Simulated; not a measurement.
## V_F in LiF (Fm-3m), charge +1

How does the lattice of LiF (Fm-3m) respond to V_F at charge +1, and which states lie at the filling edge? The model is a cell of 54 host atoms with 1 F taken out.

Program: an electronic-structure code. Level of theory: plane-wave PAW DFT, PBEsol; relaxation and single points of a defect supercell at fixed charge in a uniform background. Results are calculated unless marked as measured.

## Step 1: The structure

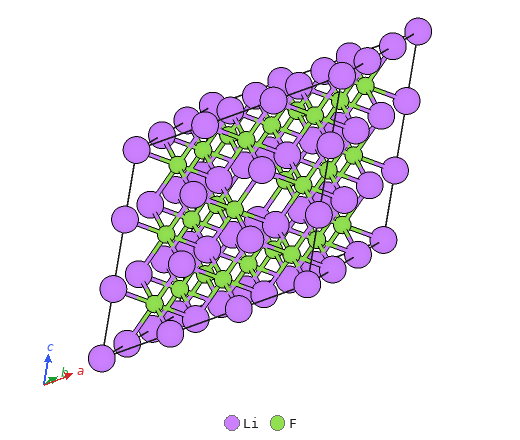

The cell as given, slightly off an axis (lithium purple, fluorine green). Bonds to atoms that aren't drawn are left out. Some periodic images of atoms are drawn too.

The cell holds 53 atoms: 27 Li and 26 F. Its edges and angles: a = 8.754 Å, b = 8.754 Å, c = 8.754 Å, α = 60.0°, β = 60.0°, γ = 60.0°. It derives from LiF (space group Fm-3m). Nearest the centre at fractional (0.500, 0.500, 0.500): Li28 at 2.06 Å, Li32 at 2.06 Å, Li44 at 2.06 Å, Li34 at 2.06 Å, Li50 at 2.06 Å, Li46 at 2.06 Å, F12 at 2.92 Å, F16 at 2.92 Å. The cell carries charge +1.

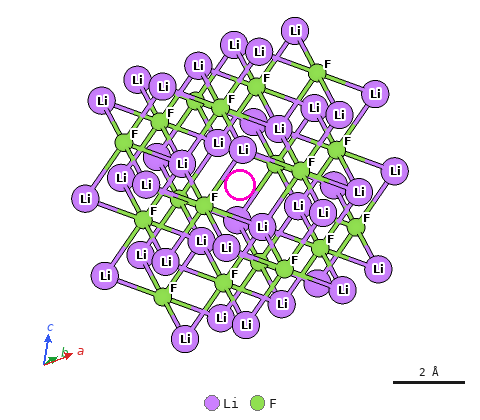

The atoms within 5 Å of the centre. A ring marks the centre wherever it is empty.

Coordinates:

```xyz
53
Lattice="0.0000 6.1902 6.1902 6.1902 0.0000 6.1902 6.1902 6.1902 0.0000" Properties=species:S:1:pos:R:3 pbc="T T T"
Li    0.0000    0.0000    0.0000
F     2.0634    2.0634    2.0634
Li    2.0634    2.0634    0.0000
F     4.1268    4.1268    2.0634
Li    4.1268    4.1268    0.0000
F     6.1902    6.1902    2.0634
Li    2.0634    0.0000    2.0634
F     4.1268    2.0634    4.1268
Li    4.1268    2.0634    2.0634
F     6.1902    4.1268    4.1268
Li    6.1902    4.1268    2.0634
F     8.2536    6.1902    4.1268
Li    4.1268    0.0000    4.1268
F     6.1902    2.0634    6.1902
Li    6.1902    2.0634    4.1268
F     8.2536    4.1268    6.1902
Li    8.2536    4.1268    4.1268
F    10.3170    6.1902    6.1902
Li    0.0000    2.0634    2.0634
F     2.0634    4.1268    4.1268
Li    2.0634    4.1268    2.0634
F     4.1268    6.1902    4.1268
Li    4.1268    6.1902    2.0634
F     6.1902    8.2536    4.1268
Li    2.0634    2.0634    4.1268
F     4.1268    4.1268    6.1902
Li    4.1268    4.1268    4.1268
Li    6.1902    6.1902    4.1268
F     8.2536    8.2536    6.1902
Li    4.1268    2.0634    6.1902
F     6.1902    4.1268    8.2536
Li    6.1902    4.1268    6.1902
F     8.2536    6.1902    8.2536
Li    8.2536    6.1902    6.1902
F    10.3170    8.2536    8.2536
Li    0.0000    4.1268    4.1268
F     2.0634    6.1902    6.1902
Li    2.0634    6.1902    4.1268
F     4.1268    8.2536    6.1902
Li    4.1268    8.2536    4.1268
F     6.1902   10.3170    6.1902
Li    2.0634    4.1268    6.1902
F     4.1268    6.1902    8.2536
Li    4.1268    6.1902    6.1902
F     6.1902    8.2536    8.2536
Li    6.1902    8.2536    6.1902
F     8.2536   10.3170    8.2536
Li    4.1268    4.1268    8.2536
F     6.1902    6.1902   10.3170
Li    6.1902    6.1902    8.2536
F     8.2536    8.2536   10.3170
Li    8.2536    8.2536    8.2536
F    10.3170   10.3170   10.3170
```

The host's dielectric constants go in as inputs: 2.09 for the electrons alone, 9.46 with the ions, from a response run on this crystal (DFPT, PBEsol) at that run's own cell.

The relaxed host is scaled by +3.0 % along all axes; the dielectric constants are those of the unstrained host.

The cell's shortest repeat is 8.8 Å.

## Step 2: Relaxation, PBEsol

Random displacements of about 0.05 Å break the site symmetry at the start, so that the relaxation can reach a distorted minimum if there is one. Forces are taken at one point at (¼, ¼, ¼). The cell holds 1 electron fewer than the neutral one, with a uniform background that keeps it neutral on the whole.

qp1.relax/input.yaml

```yaml
crystal:
  lattice:
    - [0.0, 2.06339267, 2.06339267]
    - [2.06339267, 0.0, 2.06339267]
    - [2.06339267, 2.06339267, 0.0]
  atoms:
    - { symbol: Li, position: [0.0, 0.0, 0.0] }
    - { symbol: F, position: [0.5, 0.5, 0.5] }
  supercell: [3, 3, 3]
  defects: [{ vacancy: 27 }]
total_charge: 1
basis:
  ecutwfc: 420
  xc_grid: 2
hamiltonian:
  xc: pbesol
  pseudopotentials: { kind: paw, paw: { folder: soft_1 }, xc_functional: pbe }
kpoints:
  mp_grid: { grid: [1, 1, 1], shift: [0.25, 0.25, 0.25] }
scf:
  occupations: { method: fixed }
  max_iter: 60
output:
  forces: true
  charged_corrections: { epsilon: 2.09, static_epsilon: 9.46 }
relax:
  f_tol: 0.02
  max_steps: 80
  random_displacement: { amplitude: 0.05, seed: 9174 }
checkpoint:
  write: "../qp1.relax.run"
  compress: false
  write_wavefunctions: true
  write_every: 100000
```

Run with:

```bash
> dft run input.yaml --threads 4 --pin off --max-ram 7536MiB --backend cpu --events-out ev --progress --plain --runs-dir out
```

Numbers of over 12 decimals in the logs are rounded to 6 here.

Output:

```text
[... repeated set-up lines and file paths are left out, and long positions are rounded to six places ...]
Engine: dft, x86_64-unknown-linux-gnu
Pseudopotentials: kind: paw
Pseudopotential: Li, paw, valence charge 3, recommended cutoff 420 eV (normal), soft_1/Li.paw
Pseudopotential: F, paw, valence charge 7, recommended cutoff 420 eV (normal), soft_1/F.paw
Functional definition: PBEsol
  exchange = pbesol_x
  correlation = pbesol_c
Crystal: 53 atoms, lattice volume = 474.394 Å³
Basis set: ecut = 420 eV, 9305 PW (Γ), exchange–correlation on 120×120×120 points (8 copies of the dense FFT grid, shifted against one another)
Bands: 184, of which v1, the nominal top of the filled ones, is band 131 counted from 1 (130 counted from 0)
Symmetry: 1 space group operations
k-points: 1
Non-local potential: Li, projectors of the file, l = 0: 3, l = 1: 2, l = 2: 1
Non-local potential: F, projectors of the file, l = 0: 2, l = 1: 2, l = 2: 1
PAW form: soft (Blöchl's): semilocal exchange-correlation on the pseudo side does not see the compensation charge
PAW frozen core: F, regenerated for the run's functional, and the local potential with it (the file was generated under x = pbe(κ = 0.804, μ = 0.219515), c = pbe(β = 0.066725))
PAW one-centre angular grid: Li, 110 points (default); XC on 64 Gauss nodes
PAW one-centre angular grid: F, 110 points (default); XC on 64 Gauss nodes
Initial density: superposition of atomic densities (chi_scale 0.1, normalization cell, long waves kept (reshape's long-wave potential 0.32 eV rms))
Initial wavefunctions: pseudopotential atomic-orbital guess
Functional: x = pbesol(κ = 0.804, μ = 0.123457), c = pbesol(β = 0.046)
SCF iter   1: F=—  HF=-26373.628663 eV  |F-HF|=—  |Δ(HF+E_count)|=         —  Δρ=6.05e-2  dr2=9.87e0  ethr=3.10e-3  ⟨swp⟩=4.0  Hψ=553  notcnv=0  defer=51
preconditioner: auto → Resta (q_TF=auto, 2.471 Å⁻¹)  ε∞=2.8  [insulator: Δε(μ)=4.586 eV  Ē_g=18.493 eV  n_scr=112 (ndim 8)  ℏωp=24.6 eV  f_vac=0.000  ε∞_Penn≈2.8]
SCF iter   2: F=—  HF=-26375.742746 eV  |F-HF|=—  |Δ(HF+E_count)|=    2.11e0  Δρ=3.34e-2  dr2=3.18e0  ethr=3.10e-3  ⟨swp⟩=2.0  Hψ=237  notcnv=0  defer=48
SCF iter   3: F=—  HF=-26376.674309 eV  |F-HF|=—  |Δ(HF+E_count)|=   9.32e-1  Δρ=1.62e-2  dr2=7.01e-1  ethr=1.21e-3  ⟨swp⟩=2.0  Hψ=218  notcnv=0  defer=51
SCF iter   4: F=—  HF=-26376.569628 eV  |F-HF|=—  |Δ(HF+E_count)|=   1.05e-1  Δρ=2.22e-3  dr2=1.91e-2  ethr=2.68e-4  ⟨swp⟩=2.0  Hψ=216  notcnv=0  defer=51
SCF iter   5: F=—  HF=-26376.591486 eV  |F-HF|=—  |Δ(HF+E_count)|=   2.19e-2  Δρ=1.03e-3  dr2=3.21e-3  ethr=7.28e-6  ⟨swp⟩=3.0  Hψ=270  notcnv=0  defer=51
SCF iter   6: F=—  HF=-26376.591718 eV  |F-HF|=—  |Δ(HF+E_count)|=   2.31e-4  Δρ=3.17e-4  dr2=4.58e-4  ethr=1.22e-6  ⟨swp⟩=2.0  Hψ=283  notcnv=0  defer=51
SCF iter   7: F=—  HF=-26376.592112 eV  |F-HF|=—  |Δ(HF+E_count)|=   3.94e-4  Δρ=7.49e-5  dr2=5.51e-5  ethr=1.75e-7  ⟨swp⟩=2.0  Hψ=216  notcnv=0  defer=51
SCF iter   8: F=—  HF=-26376.592219 eV  |F-HF|=—  |Δ(HF+E_count)|=   1.07e-4  Δρ=3.41e-5  dr2=4.58e-6  ethr=3.82e-9  ⟨swp⟩=4.0  Hψ=453  notcnv=0
SCF iter   9: F=-26376.592222 eV  HF=-26376.592223 eV  |F-HF|=9.22e-7  |Δ(HF+E_count)|=   3.98e-6  Δρ=2.30e-5  dr2=1.45e-6  ethr=1.75e-9  ⟨swp⟩=1.0  Hψ=429  notcnv=0
SCF 1 converged in 9 iterations: F = -26376.592222 eV  dr2 = 1.45e-6
  greatest PAW one-centre occupation: 1.000 electrons in one spin orbital (limit 2), on the Li atom at site 41 (counted from 0), in its partial waves of l = 0
relax step   1: F+E_penalty+E_count = -26376.59222245 eV  Δ(F+E_penalty+E_count) = +0.000e0 eV  max|allowed force component| = 1.705e0 eV/Å  Δτ_max = 0.0000 Å  (9 SCF iters, dr2 threshold 1.00e-5 eV, accepted)
[... the SCF cycles and remarks between the steps are left out from here to the last step ...]
relax step   2: F+E_penalty+E_count = -26377.84850873 eV  Δ(F+E_penalty+E_count) = -1.256e0 eV  max|allowed force component| = 5.691e-1 eV/Å  Δτ_max = 0.1956 Å  (6 SCF iters, dr2 threshold 1.00e-4 eV, accepted)
relax step   3: F+E_penalty+E_count = -26378.08872824 eV  Δ(F+E_penalty+E_count) = -2.402e-1 eV  max|allowed force component| = 4.678e-2 eV/Å  Δτ_max = 0.1045 Å  (6 SCF iters, dr2 threshold 2.02e-5 eV, accepted)
SCF iter   1: F=—  HF=-26378.089821 eV  |F-HF|=—  |Δ(HF+E_count)|=         —  Δρ=1.38e-3  dr2=3.54e-3  ethr=1.63e-5  ⟨swp⟩=5.0  Hψ=325  notcnv=0  defer=51
SCF iter   2: F=—  HF=-26378.091003 eV  |F-HF|=—  |Δ(HF+E_count)|=   1.18e-3  Δρ=7.27e-4  dr2=1.12e-3  ethr=1.35e-6  ⟨swp⟩=2.0  Hψ=193  notcnv=0  defer=51
SCF iter   3: F=—  HF=-26378.091514 eV  |F-HF|=—  |Δ(HF+E_count)|=   5.11e-4  Δρ=1.51e-4  dr2=6.45e-5  ethr=4.29e-7  ⟨swp⟩=2.0  Hψ=247  notcnv=0  defer=51
SCF iter   4: F=—  HF=-26378.091550 eV  |F-HF|=—  |Δ(HF+E_count)|=   3.63e-5  Δρ=4.53e-5  dr2=4.65e-6  ethr=2.46e-8  ⟨swp⟩=2.0  Hψ=244  notcnv=0  defer=44
SCF iter   5: F=—  HF=-26378.091554 eV  |F-HF|=—  |Δ(HF+E_count)|=   3.76e-6  Δρ=8.87e-6  dr2=2.42e-7  ethr=1.78e-9  ⟨swp⟩=2.0  Hψ=245  notcnv=0  defer=44
SCF iter   6: F=-26378.091554 eV  HF=-26378.091554 eV  |F-HF|=4.58e-8  |Δ(HF+E_count)|=   3.43e-7  Δρ=5.12e-6  dr2=6.83e-8  ethr=3.82e-11  ⟨swp⟩=4.0  Hψ=451  notcnv=0
SCF 4 converged in 6 iterations: F = -26378.091554 eV  dr2 = 6.83e-8
relax step   4: F+E_penalty+E_count = -26378.09155421 eV  Δ(F+E_penalty+E_count) = -2.826e-3 eV  max|allowed force component| = 1.260e-3 eV/Å  Δτ_max = 0.0129 Å  (6 SCF iters, accepted)
NSCF: frozen V_eff on 1 k-points
the band table was solved once a step of the walk had ended and its energy, with any forces and stress, was formed, with the checks that follow a solve (899 applications of the Hamiltonian). They found nothing against the state; [...]
SCF converged after 6 iterations
Free energy (F): -26378.091554 eV
Harris-Foulkes:  -26378.091554 eV  (|F-HF|=4.58e-8)
Internal energy: -26378.091554 eV  (E = F + TS)
E sigma→0 (E₀):  -26378.091554 eV
Fermi energy:    0.164687 eV
--- Per-component energies (eV) ---
  E_band       = -3293.809818
  E_kinetic    = 5588.002357
  E_local      = -18243.606148  (includes V_loc(G=0)·N_el)
  E_nonlocal   = 1744.474744
  E_hartree    = 6412.604412
  E_xc         = -2226.258325
  E_vxc        = -2875.196108  (∫ρ·V_xc dr)
  E_paw        = -5760.065544  (= ΣΔE_a)
  E_vpaw       = -2332.735907  (= ΣTr[D̂ρ^β])
  E_aug_tail   = 0.025827  (compensation charges beyond the density's cutoff)
  E_ewald      = -13894.372386
  E_core_change = 1.103509  (= ΣΔE_core)
  E_smearing   = -0.000000  (= −TS)
  E_closure    = -0.000000  (closes the sum)
  E_deformation_potential = 14.253115  (in the stress; not in F)
  Σ components = -26378.091554   (vs F -26378.091554, Δ=0.00e0)
--- Forces (eV/Å), atoms counted from 1 ---
  atom   1  Li    -0.00087462    -0.00105014    -0.00020580
  atom   2  F     -0.00013202     0.00008815     0.00009764
  [... 25 atoms left out ...]
  atom  28  Li    -0.00030432    -0.00060623    -0.00011566
  [... 2 atoms left out ...]
  atom  31  F     -0.00022698     0.00041973    -0.00125971
  atom  32  Li     0.00054136     0.00004484    -0.00014204
  [... 1 atom left out ...]
  atom  34  Li     0.00103674    -0.00032408     0.00051057
  [... 4 atoms left out ...]
  atom  39  F     -0.00018257     0.00066209    -0.00001629
  [... 3 atoms left out ...]
  atom  43  F     -0.00014655     0.00045386    -0.00115107
  atom  44  Li    -0.00024338    -0.00011872    -0.00042191
  atom  45  F     -0.00057156     0.00098236     0.00034047
  atom  46  Li     0.00013497     0.00090028    -0.00051446
  [... 3 atoms left out ...]
  atom  50  Li    -0.00058435    -0.00007409     0.00115755
  [... 3 atoms left out ...]
  max |Σ_I F_I| component: 5.78e-6 eV/Å
--- Charged-cell corrections in eV (Makov–Payne, q = +1.000 e, ε = 9.460) ---
  F (periodic)     = -26378.091554  (uncorrected; the corrections below are reported, never added to it)
  E_corr1          = +0.281854  (monopole, q²α_M/2εL)
  F Makov-Payne    = -26377.809700  (F + E_corr1; no measured alignment; for a localised charge, not one spread in a band: unchecked)
  no potential alignment in this run, which stands beside a crystal: run the host's input off dft write-host-input, and read the two finished runs by dft place-levels (neither reads a slab, a wire or a sheet, whose cell leaves a vacuum)
--- Band table (eV) ---
  k-point 0: bands = ["-40.2771", "-40.2712", "-40.2702", "-40.2699", [... 176 left out ...] "16.9676", "17.1259", "17.1274", "17.1928"]
--- Relaxed structure (4 steps of the walk, 4 accepted, 0 SCFs on fresh bases) ---
  F+E_penalty+E_count = -26378.09155421 eV   max|allowed force component| = 1.260e-3 eV/Å
  atoms:
    - { symbol: Li, position: [0.000653, -0.000159, -0.000466] }
    - { symbol: F, position: [0.166739, 0.165954, 0.165613] }
    [... 25 atoms left out ...]
    - { symbol: Li, position: [0.315542, 0.314711, 0.684490] }
    [... 2 atoms left out ...]
    - { symbol: F, position: [0.500651, 0.826767, 0.172580] }
    - { symbol: Li, position: [0.315547, 0.684809, 0.314320] }
    [... 1 atom left out ...]
    - { symbol: Li, position: [0.315637, 0.684858, 0.684578] }
    [... 4 atoms left out ...]
    - { symbol: F, position: [0.827385, 0.173115, 0.499410] }
    [... 3 atoms left out ...]
    - { symbol: F, position: [0.827441, 0.499931, 0.172605] }
    - { symbol: Li, position: [0.685600, 0.314837, 0.314337] }
    - { symbol: F, position: [0.827136, 0.499886, 0.499448] }
    - { symbol: Li, position: [0.685750, 0.314920, 0.684513] }
    [... 3 atoms left out ...]
    - { symbol: Li, position: [0.685688, 0.684974, 0.314522] }
    [... 3 atoms left out ...]
```

The job ended after 9.8 s (4 threads of Intel Xeon Platinum 8488C (Sapphire Rapids), shared host; peak memory 0.88 GiB; 33 s of CPU time).

Relaxation path:

| step | energy less that of the first step (eV) | largest force component (eV/Å) |
| --- | --- | --- |
| 1 | 0.0000 | 1.7045 |
| 2 | -1.2563 | 0.5691 |
| 3 | -1.4965 | 0.0468 |
| 4 | -1.4993 | 0.0013 |

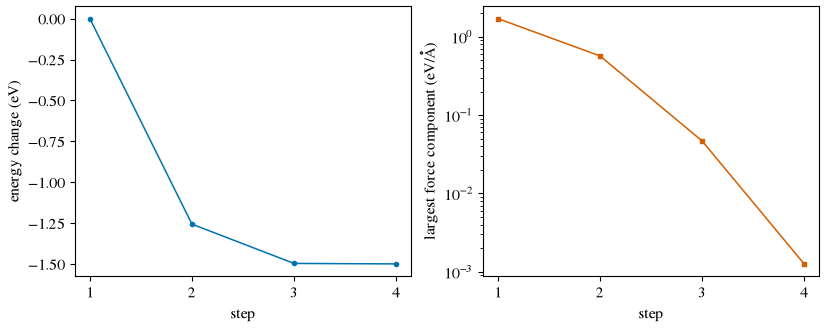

Energy and largest force along the relaxation.

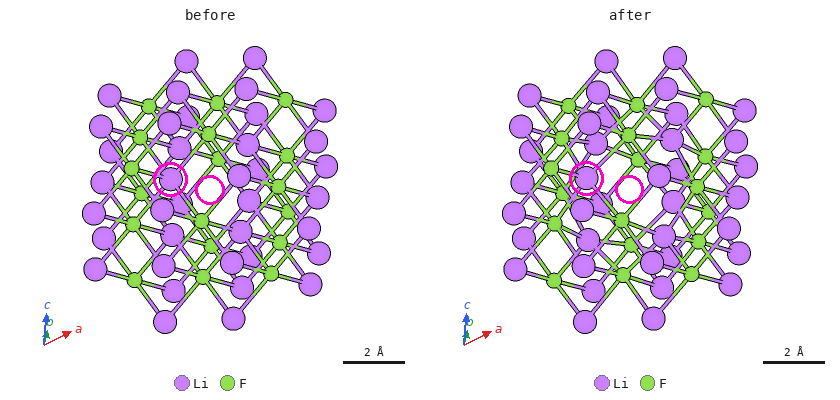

Before and after: the atoms that start within 5 Å of the centre. Li28, which moves most, is ringed if it is among them. A ring with no atom in it marks the empty centre.

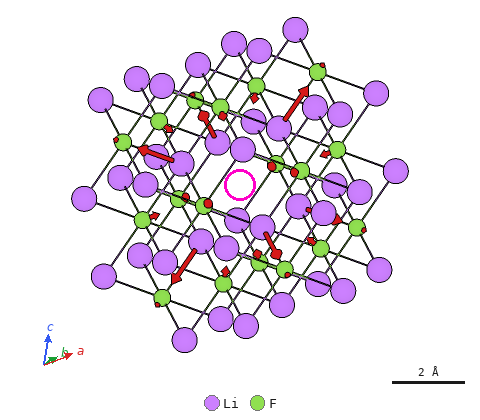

Displacements in the relaxation from the typed sites near the centre, exaggerated, the mean shift taken out; the longest in the cell stands for 0.23 Å. A ring marks the centre wherever it is empty.

The atoms that moved most (Å, from the sites as typed, ahead of the random displacement, the mean shift of all atoms taken out):

| atom | dx | dy | dz | length |
| --- | --- | --- | --- | --- |
| Li28 | -0.001 | 0.000 | -0.228 | 0.228 |
| Li32 | -0.001 | -0.228 | -0.001 | 0.228 |
| Li50 | 0.001 | 0.001 | 0.228 | 0.228 |
| Li46 | 0.001 | 0.228 | 0.001 | 0.228 |
| Li44 | -0.228 | -0.001 | 0.000 | 0.228 |
| Li34 | 0.228 | 0.001 | 0.000 | 0.228 |
| F45 | 0.000 | -0.042 | -0.042 | 0.060 |
| F26 | 0.042 | 0.042 | 0.001 | 0.060 |

The largest force component ends at 0.0013 eV/Å, within the tolerance of 0.02 eV/Å. The energy fell by 1.50 eV, counted from the randomly displaced start.

The atoms nearest to the centre after the run:

| atom | distance (Å) |
| --- | --- |
| Li34 | 2.287 |
| Li28 | 2.289 |
| Li32 | 2.291 |
| Li46 | 2.292 |
| Li50 | 2.294 |
| Li44 | 2.295 |
| F12 | 2.856 |
| F16 | 2.856 |
| F29 | 2.857 |
| F10 | 2.858 |
| F33 | 2.858 |
| F24 | 2.858 |
| F22 | 2.860 |
| F45 | 2.861 |
| F26 | 2.861 |
| F31 | 2.863 |

[end of part 1 of 2]

[Logs are printed without paths, hosts, clocks, repeated set-up lines and the standing remarks that a program may print on its own settings, such as how far it seeks lower states.]

[Hosts, paths, dates, database ids (printed as entryN), source tags and the programs' standing remarks are cut or masked in the printed files.]

[A defect's name tells the site on which it was built; relaxed atoms can leave that site.]

[For some hosts the program warned that the k-mesh of the response run may be too coarse for force constants and the static dielectric constant; such warnings are not shown here.]
